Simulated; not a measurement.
## Geometry relaxation of CH$_{2}$FSi$_{2}$ (charge +1) (part 1 of 2)

- system: CH$_{2}$FSi$_{2}$, charge +1
- method: RKS PBE0-D4/def2-TZVP

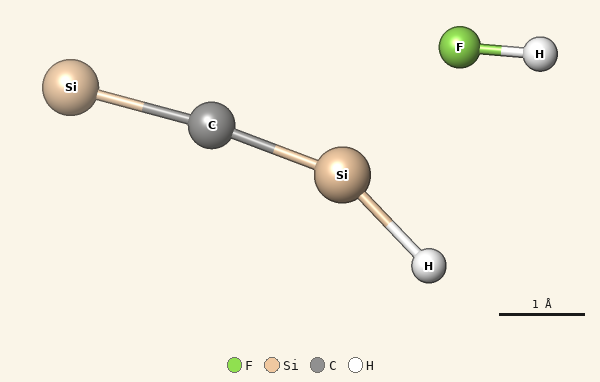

*The starting structure (ball-and-stick view, seen on its broad side).*

Bond lengths as drawn: C–Si 1.66 to 1.73 Å, F–H 0.96 Å and H–Si 1.49 Å.

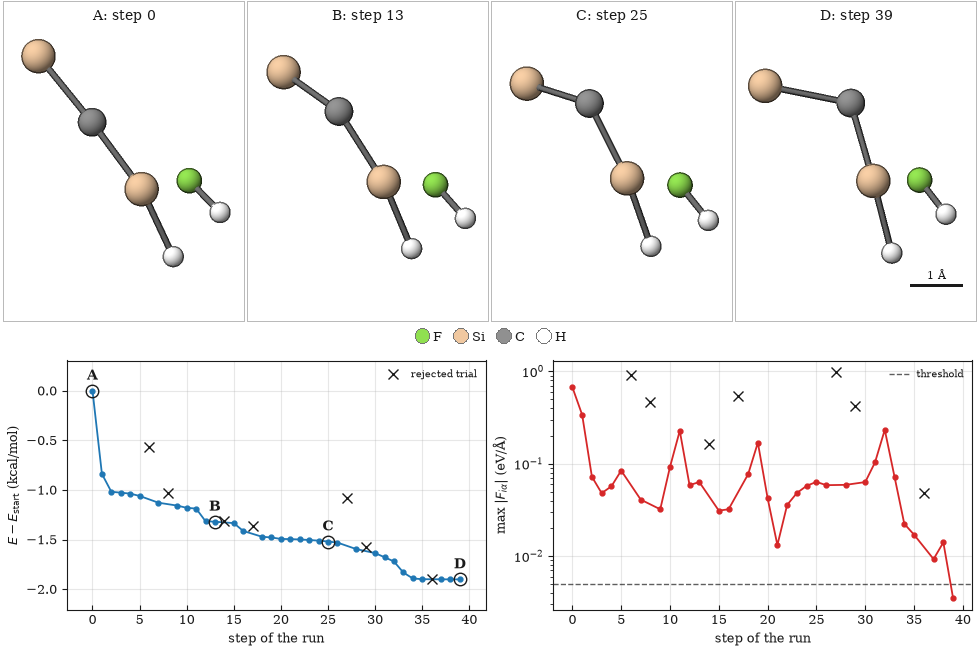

*Frames of the relaxation (ball-and-stick view, seen at a tilt) above the curves, on which the letters mark them (the first geometry is step 0 here and step 1 in the log).*

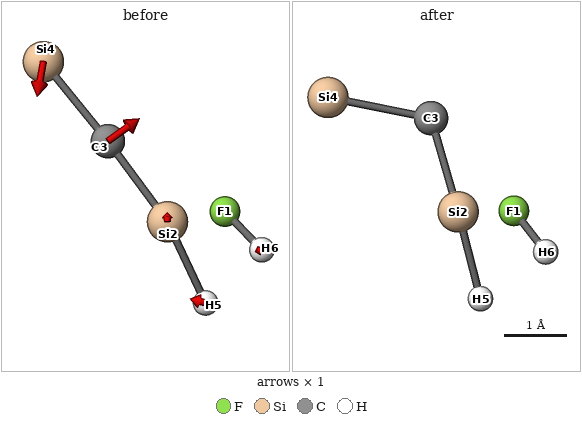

*Before (left) and after (right) the relaxation, at one scale (ball-and-stick view, seen at a tilt). The red arrows give the displacements, at true length.*

After 39 geometry steps the energy has fallen by 1.90 kcal/mol. Largest force component: 0.67 eV/Å at the start, 0.0035 eV/Å at the end. The line search rejected the trial steps at points 6, 8, 14, 17, 27, 29, 36 (counted from 0) and went back. The atom that moves furthest after the best rigid fit is C3 (0.66 Å). Largest moves by element: C 0.66 Å, Si 0.62 Å, H 0.28 Å, F 0.06 Å. Distances before and after: C3–Si4 1.732 → 1.713 Å, Si2–H5 1.488 → 1.472 Å, F1–H6 0.956 → 0.940 Å, Si2–C3 1.659 → 1.644 Å. Among the angles that change: Si2–C3–Si4 174.3° → 117.6°. (Atoms are counted from 1 in the order of the input.)

The input and output of the run follow.

Input:
```yaml
crystal:
  periodic: [false, false, false]
  atoms:
    - {symbol: F, position_ang: [-0.616392, -2.532743, 0.703124]}
    - {symbol: Si, position_ang: [-0.472809, -0.512295, 0.990293]}
    - {symbol: C, position_ang: [0.177367, 0.256229, -0.328713]}
    - {symbol: Si, position_ang: [0.837771, 1.204466, -1.618706]}
    - {symbol: H, position_ang: [-1.051390, -0.571768, 2.359545]}
    - {symbol: H, position_ang: [-0.952099, -3.187940, 1.312596]}
basis:
  gaussian: {orbitals: def2-TZVP}
total_charge: 1
hamiltonian: {xc: pbe0, dispersion: d4}
relax: {f_tol: 0.005, max_steps: 200}
```

Launch command:
```bash
dft run in.yaml --threads 2 --pin off --events-out ev --progress --plain --max-ram 4352MiB
```

Log:
```
Functional definition: PBE0
  name "PBE0"
  cite "Adamo & Barone, J. Chem. Phys. 110, 6158 (1999) doi:10.1063/1.478522"
  cite "Perdew, Burke & Ernzerhof, Phys. Rev. Lett. 77, 3865 (1996) doi:10.1103/PhysRevLett.77.3865"
  parent pbe
  parameter a = 0.25
  parameter kappa = 0.804
  parameter beta = 0.06672455060314922
  exchange = (1 - a)*pbe_x(kappa = kappa, mu = beta*pi^2/3) + a*exact_x
  correlation = pbe_c(beta = beta)
960 factors; their error is unknown
mean field evaluation 1: about -19497.7181 eV, gradient 1.1e2 eV
mean field evaluation 2: about -19434.4808 eV, gradient 1.5e2 eV
mean field evaluation 4: about -19519.9270 eV, gradient 2.6e1 eV
mean field evaluation 8: about -19521.4888 eV, gradient 1.4e-1 eV
mean field evaluation 16: about -19521.5682 eV, gradient 1.9e-4 eV
mean field -19521.56821227 eV, -717.4043996068 hartree, gradient 6.6e-5 eV, S^2 0.000000; 0 other end points of the search recorded, 0 dependent functions left out
the calculation of the forces begins
reference -19521.56824185 eV, -717.4044006936 hartree; 22, 22 occupied and 126, 126 virtual orbitals, 960 factors
relax step   1: F+E_penalty+E_count = -19521.67936779 eV  Δ(F+E_penalty+E_count) = +0.000e0 eV  max|allowed force component| = 6.730e-1 eV/Å  Δτ_max = 0.0000 Å  (29 SCF iters, accepted)
these checks for a lower state are left out or cut short: starts, cluster_reference, orbital_swaps, neighbouring_geometries, increment
960 factors; their error is unknown
mean field -19521.60401417 eV, -717.4057153022 hartree, gradient 1.2e-5 eV, S^2 0.000000; 0 other end points of the search recorded, 0 dependent functions left out
[... from here on the field's lines of each further geometry are left out, up to the last ...]
relax step   2: F+E_penalty+E_count = -19521.71574296 eV  Δ(F+E_penalty+E_count) = -3.638e-2 eV  max|allowed force component| = 3.391e-1 eV/Å  Δτ_max = 0.0265 Å  (34 SCF iters, accepted)
relax step   3: F+E_penalty+E_count = -19521.72354859 eV  Δ(F+E_penalty+E_count) = -7.806e-3 eV  max|allowed force component| = 7.236e-2 eV/Å  Δτ_max = 0.0227 Å  (33 SCF iters, accepted)
relax step   4: F+E_penalty+E_count = -19521.72393921 eV  Δ(F+E_penalty+E_count) = -3.906e-4 eV  max|allowed force component| = 4.808e-2 eV/Å  Δτ_max = 0.0048 Å  (34 SCF iters, accepted)
relax step   5: F+E_penalty+E_count = -19521.72436646 eV  Δ(F+E_penalty+E_count) = -4.273e-4 eV  max|allowed force component| = 5.709e-2 eV/Å  Δτ_max = 0.0145 Å  (34 SCF iters, accepted)
relax step   6: F+E_penalty+E_count = -19521.72536915 eV  Δ(F+E_penalty+E_count) = -1.003e-3 eV  max|allowed force component| = 8.435e-2 eV/Å  Δτ_max = 0.0414 Å  (32 SCF iters, accepted)
relax step   7: F+E_penalty+E_count = -19521.70387614 eV  Δ(F+E_penalty+E_count) = +2.149e-2 eV  max|allowed force component| = 9.196e-1 eV/Å  Δτ_max = 0.1953 Å  (37 SCF iters, rejected (line search))
relax step   8: F+E_penalty+E_count = -19521.72833378 eV  Δ(F+E_penalty+E_count) = -2.965e-3 eV  max|allowed force component| = 4.096e-2 eV/Å  Δτ_max = 0.0976 Å  (32 SCF iters, accepted)
relax step   9: F+E_penalty+E_count = -19521.72403429 eV  Δ(F+E_penalty+E_count) = +4.299e-3 eV  max|allowed force component| = 4.696e-1 eV/Å  Δτ_max = 0.0975 Å  (31 SCF iters, rejected (line search))
relax step  10: F+E_penalty+E_count = -19521.72959984 eV  Δ(F+E_penalty+E_count) = -1.266e-3 eV  max|allowed force component| = 3.217e-2 eV/Å  Δτ_max = 0.0487 Å  (31 SCF iters, accepted)
relax step  11: F+E_penalty+E_count = -19521.73056840 eV  Δ(F+E_penalty+E_count) = -9.686e-4 eV  max|allowed force component| = 9.257e-2 eV/Å  Δτ_max = 0.0488 Å  (31 SCF iters, accepted)
relax step  12: F+E_penalty+E_count = -19521.73088872 eV  Δ(F+E_penalty+E_count) = -3.203e-4 eV  max|allowed force component| = 2.275e-1 eV/Å  Δτ_max = 0.0525 Å  (32 SCF iters, accepted)
relax step  13: F+E_penalty+E_count = -19521.73641996 eV  Δ(F+E_penalty+E_count) = -5.531e-3 eV  max|allowed force component| = 5.877e-2 eV/Å  Δτ_max = 0.1125 Å  (38 SCF iters, accepted)
relax step  14: F+E_penalty+E_count = -19521.73664847 eV  Δ(F+E_penalty+E_count) = -2.285e-4 eV  max|allowed force component| = 6.343e-2 eV/Å  Δτ_max = 0.0152 Å  (32 SCF iters, accepted)
relax step  15: F+E_penalty+E_count = -19521.73635581 eV  Δ(F+E_penalty+E_count) = +2.927e-4 eV  max|allowed force component| = 1.656e-1 eV/Å  Δτ_max = 0.0167 Å  (33 SCF iters, rejected (line search))
relax step  16: F+E_penalty+E_count = -19521.73724886 eV  Δ(F+E_penalty+E_count) = -6.004e-4 eV  max|allowed force component| = 3.111e-2 eV/Å  Δτ_max = 0.0081 Å  (32 SCF iters, accepted)
relax step  17: F+E_penalty+E_count = -19521.74067806 eV  Δ(F+E_penalty+E_count) = -3.429e-3 eV  max|allowed force component| = 3.218e-2 eV/Å  Δτ_max = 0.0752 Å  (31 SCF iters, accepted)
relax step  18: F+E_penalty+E_count = -19521.73838389 eV  Δ(F+E_penalty+E_count) = +2.294e-3 eV  max|allowed force component| = 5.363e-1 eV/Å  Δτ_max = 0.1463 Å  (37 SCF iters, rejected (line search))
relax step  19: F+E_penalty+E_count = -19521.74321097 eV  Δ(F+E_penalty+E_count) = -2.533e-3 eV  max|allowed force component| = 7.698e-2 eV/Å  Δτ_max = 0.0718 Å  (31 SCF iters, accepted)
relax step  20: F+E_penalty+E_count = -19521.74352982 eV  Δ(F+E_penalty+E_count) = -3.189e-4 eV  max|allowed force component| = 1.692e-1 eV/Å  Δτ_max = 0.0658 Å  (32 SCF iters, accepted)
relax step  21: F+E_penalty+E_count = -19521.74415992 eV  Δ(F+E_penalty+E_count) = -6.301e-4 eV  max|allowed force component| = 4.236e-2 eV/Å  Δτ_max = 0.0150 Å  (32 SCF iters, accepted)
relax step  22: F+E_penalty+E_count = -19521.74424617 eV  Δ(F+E_penalty+E_count) = -8.625e-5 eV  max|allowed force component| = 1.320e-2 eV/Å  Δτ_max = 0.0066 Å  (33 SCF iters, accepted)
relax step  23: F+E_penalty+E_count = -19521.74440381 eV  Δ(F+E_penalty+E_count) = -1.576e-4 eV  max|allowed force component| = 3.587e-2 eV/Å  Δτ_max = 0.0200 Å  (32 SCF iters, accepted)
relax step  24: F+E_penalty+E_count = -19521.74461975 eV  Δ(F+E_penalty+E_count) = -2.159e-4 eV  max|allowed force component| = 4.828e-2 eV/Å  Δτ_max = 0.0202 Å  (32 SCF iters, accepted)
relax step  25: F+E_penalty+E_count = -19521.74491950 eV  Δ(F+E_penalty+E_count) = -2.997e-4 eV  max|allowed force component| = 5.776e-2 eV/Å  Δτ_max = 0.0222 Å  (33 SCF iters, accepted)
relax step  26: F+E_penalty+E_count = -19521.74530259 eV  Δ(F+E_penalty+E_count) = -3.831e-4 eV  max|allowed force component| = 6.370e-2 eV/Å  Δτ_max = 0.0226 Å  (33 SCF iters, accepted)
relax step  27: F+E_penalty+E_count = -19521.74575348 eV  Δ(F+E_penalty+E_count) = -4.509e-4 eV  max|allowed force component| = 5.868e-2 eV/Å  Δτ_max = 0.0225 Å  (32 SCF iters, accepted)
relax step  28: F+E_penalty+E_count = -19521.72605457 eV  Δ(F+E_penalty+E_count) = +1.970e-2 eV  max|allowed force component| = 9.891e-1 eV/Å  Δτ_max = 0.1954 Å  (36 SCF iters, rejected (line search))
relax step  29: F+E_penalty+E_count = -19521.74860320 eV  Δ(F+E_penalty+E_count) = -2.850e-3 eV  max|allowed force component| = 5.915e-2 eV/Å  Δτ_max = 0.0951 Å  (31 SCF iters, accepted)
relax step  30: F+E_penalty+E_count = -19521.74769095 eV  Δ(F+E_penalty+E_count) = +9.123e-4 eV  max|allowed force component| = 4.238e-1 eV/Å  Δτ_max = 0.0975 Å  (32 SCF iters, rejected (line search))
relax step  31: F+E_penalty+E_count = -19521.75036349 eV  Δ(F+E_penalty+E_count) = -1.760e-3 eV  max|allowed force component| = 6.336e-2 eV/Å  Δτ_max = 0.0482 Å  (32 SCF iters, accepted)
relax step  32: F+E_penalty+E_count = -19521.75214903 eV  Δ(F+E_penalty+E_count) = -1.786e-3 eV  max|allowed force component| = 1.035e-1 eV/Å  Δτ_max = 0.0489 Å  (32 SCF iters, accepted)
relax step  33: F+E_penalty+E_count = -19521.75401211 eV  Δ(F+E_penalty+E_count) = -1.863e-3 eV  max|allowed force component| = 2.331e-1 eV/Å  Δτ_max = 0.0741 Å  (32 SCF iters, accepted)
relax step  34: F+E_penalty+E_count = -19521.75883446 eV  Δ(F+E_penalty+E_count) = -4.822e-3 eV  max|allowed force component| = 7.223e-2 eV/Å  Δτ_max = 0.1125 Å  (37 SCF iters, accepted)
relax step  35: F+E_penalty+E_count = -19521.76143065 eV  Δ(F+E_penalty+E_count) = -2.596e-3 eV  max|allowed force component| = 2.240e-2 eV/Å  Δτ_max = 0.1164 Å  (37 SCF iters, accepted)
relax step  36: F+E_penalty+E_count = -19521.76176171 eV  Δ(F+E_penalty+E_count) = -3.311e-4 eV  max|allowed force component| = 1.707e-2 eV/Å  Δτ_max = 0.0347 Å  (32 SCF iters, accepted)
relax step  37: F+E_penalty+E_count = -19521.76173254 eV  Δ(F+E_penalty+E_count) = +2.916e-5 eV  max|allowed force component| = 4.810e-2 eV/Å  Δτ_max = 0.0289 Å  (33 SCF iters, rejected (line search))
relax step  38: F+E_penalty+E_count = -19521.76181801 eV  Δ(F+E_penalty+E_count) = -5.630e-5 eV  max|allowed force component| = 9.299e-3 eV/Å  Δτ_max = 0.0059 Å  (33 SCF iters, accepted)
relax step  39: F+E_penalty+E_count = -19521.76183955 eV  Δ(F+E_penalty+E_count) = -2.154e-5 eV  max|allowed force component| = 1.409e-2 eV/Å  Δτ_max = 0.0073 Å  (33 SCF iters, accepted)
the calculation of the forces begins
reference -19521.64651209 eV, -717.4072770721 hartree; 22, 22 occupied and 126, 126 virtual orbitals, 960 factors
relax step  40: F+E_penalty+E_count = -19521.76184916 eV  Δ(F+E_penalty+E_count) = -9.611e-6 eV  max|allowed force component| = 3.504e-3 eV/Å  Δτ_max = 0.0022 Å  (34 SCF iters, accepted)
960 factors; their error is unknown
mean field -19521.64648341 eV, -717.4072760180 hartree, gradient 5.8e-5 eV, S^2 0.000000; 1 other end points of the search recorded, 0 dependent functions left out
the calculation of the forces begins
reference -19521.64651209 eV, -717.4072770721 hartree; 22, 22 occupied and 126, 126 virtual orbitals, 960 factors
Total energy: -19521.76187784 eV, -717.4115166852 hartree
Atom 0 at    -0.468615    -2.486528     0.780317 Å, force     0.000132    -0.001877    -0.000551 eV/Å
Atom 1 at    -0.570114    -0.472007     0.776014 Å, force    -0.001260     0.001626     0.003504 eV/Å
Atom 2 at    -0.309340     0.114556    -0.737472 Å, force     0.000949     0.000448    -0.000929 eV/Å
Atom 3 at     1.101837     1.051057    -0.994018 Å, force    -0.000558    -0.000509    -0.000123 eV/Å
Atom 4 at    -1.077295    -0.453502     2.157800 Å, force     0.000582    -0.000081    -0.001894 eV/Å
Atom 5 at    -0.754025    -3.097628     1.435499 Å, force     0.000155     0.000393    -0.000008 eV/Å
Dipole moment:    -0.156815    -0.491940     0.846423 e Å
```

Trajectory as extended XYZ (Å, eV, eV/Å), 40 frames, from step=1 to step=40:
```
6
Properties=species:S:1:pos:R:3:forces:R:3 step=1 energy=-19521.67937
F    -0.6164   -2.5327    0.7031   -0.2775  -0.3681   0.5591
Si   -0.4728   -0.5123    0.9903    0.3373   0.4831  -0.6584
C     0.1774    0.2562   -0.3287   -0.1231  -0.1085   0.2599
Si    0.8378    1.2045   -1.6187   -0.3431  -0.4832   0.6730
H    -1.0514   -0.5718    2.3595    0.1282  -0.0475  -0.3221
H    -0.9521   -3.1879    1.3126    0.2781   0.5243  -0.5116
6
Properties=species:S:1:pos:R:3:forces:R:3 step=2 energy=-19521.71574
F    -0.6163   -2.5200    0.7077   -0.0763  -0.0454   0.1717
Si   -0.4702   -0.5078    0.9855    0.1666   0.1949  -0.3391
C     0.1737    0.2489   -0.3223   -0.0510  -0.0655   0.1013
Si    0.8281    1.1875   -1.6008   -0.1547  -0.2102   0.3058
H    -1.0448   -0.5831    2.3403    0.0339  -0.0222  -0.0881
H    -0.9480   -3.1696    1.3077    0.0815   0.1485  -0.1516
6
Properties=species:S:1:pos:R:3:forces:R:3 step=3 energy=-19521.72355
F    -0.6143   -2.5055    0.7080    0.0131   0.0724  -0.0082
Si   -0.4685   -0.5045    0.9825   -0.0215  -0.0516   0.0355
C     0.1708    0.2399   -0.3180    0.0125  -0.0223  -0.0369
Si    0.8201    1.1715   -1.5869    0.0059   0.0223  -0.0073
H    -1.0420   -0.5895    2.3315   -0.0021  -0.0014   0.0047
H    -0.9437   -3.1559    1.3010   -0.0078  -0.0194   0.0123
6
Properties=species:S:1:pos:R:3:forces:R:3 step=4 energy=-19521.72394
F    -0.6135   -2.5008    0.7080    0.0099   0.0481  -0.0083
Si   -0.4690   -0.5062    0.9834   -0.0114  -0.0305   0.0175
C     0.1706    0.2367   -0.3186    0.0074  -0.0229  -0.0248
Si    0.8197    1.1703   -1.5864    0.0016   0.0167   0.0012
H    -1.0426   -0.5910    2.3324   -0.0013   0.0026   0.0041
H    -0.9428   -3.1532    1.2993   -0.0062  -0.0139   0.0102
6
Properties=species:S:1:pos:R:3:forces:R:3 step=5 energy=-19521.72437
F    -0.6149   -2.5036    0.7112    0.0125   0.0500  -0.0141
Si   -0.4676   -0.5113    0.9784   -0.0014  -0.0153  -0.0016
C     0.1723    0.2281   -0.3256   -0.0132  -0.0571   0.0138
Si    0.8177    1.1819   -1.5779    0.0220   0.0461  -0.0384
H    -1.0398   -0.5862    2.3273   -0.0110  -0.0049   0.0249
H    -0.9453   -3.1531    1.3049   -0.0090  -0.0188   0.0154
6
Properties=species:S:1:pos:R:3:forces:R:3 step=6 energy=-19521.72537
F    -0.6169   -2.5061    0.7155    0.0068   0.0599   0.0027
Si   -0.4654   -0.5093    0.9736    0.0102  -0.0522  -0.0407
C     0.1774    0.1943   -0.3489   -0.0412  -0.0724   0.0763
Si    0.8124    1.2071   -1.5570    0.0449   0.0844  -0.0815
H    -1.0369   -0.5775    2.3233   -0.0108   0.0053   0.0277
H    -0.9482   -3.1526    1.3116   -0.0098  -0.0250   0.0155
6
Properties=species:S:1:pos:R:3:forces:R:3 step=7 energy=-19521.70388 accepted=F
F    -0.6351   -2.5301    0.7562   -0.0256  -0.0514   0.0450
Si   -0.4463   -0.5444    0.9180    0.1007   0.0895  -0.2170
C     0.2020    0.0482   -0.4641    0.3278   0.8460  -0.5103
Si    0.7890    1.3660   -1.4457   -0.4196  -0.9196   0.7096
H    -1.0104   -0.5357    2.2749    0.0012   0.0055  -0.0002
H    -0.9767   -3.1481    1.3788    0.0156   0.0301  -0.0271
6
Properties=species:S:1:pos:R:3:forces:R:3 step=8 energy=-19521.72833
F    -0.6267   -2.5188    0.7400    0.0005  -0.0148  -0.0070
Si   -0.4540   -0.5336    0.9383   -0.0143   0.0006   0.0367
C     0.1906    0.1323   -0.4041    0.0154   0.0180  -0.0318
Si    0.8001    1.2861   -1.5010   -0.0209  -0.0289   0.0410
H    -1.0222   -0.5599    2.2950    0.0168   0.0144  -0.0369
H    -0.9653   -3.1502    1.3499    0.0025   0.0107  -0.0019
6
Properties=species:S:1:pos:R:3:forces:R:3 step=9 energy=-19521.72403 accepted=F
F    -0.6342   -2.5327    0.7570   -0.0199  -0.0619   0.0257
Si   -0.4438   -0.5563    0.9069    0.0149   0.0879  -0.0057
C     0.2036    0.0640   -0.4589    0.1861   0.4222  -0.3124
Si    0.7835    1.3585   -1.4378   -0.2170  -0.4696   0.3712
H    -1.0068   -0.5326    2.2671    0.0197  -0.0111  -0.0522
H    -0.9799   -3.1450    1.3837    0.0163   0.0325  -0.0267
```

Run time: a run of the PBE0-D4/def2-TZVP calculation behind this (6 atoms in its input) took 2 min on 2 threads of Intel Xeon Platinum 8259CL. The host was shared, and the program was a development build.
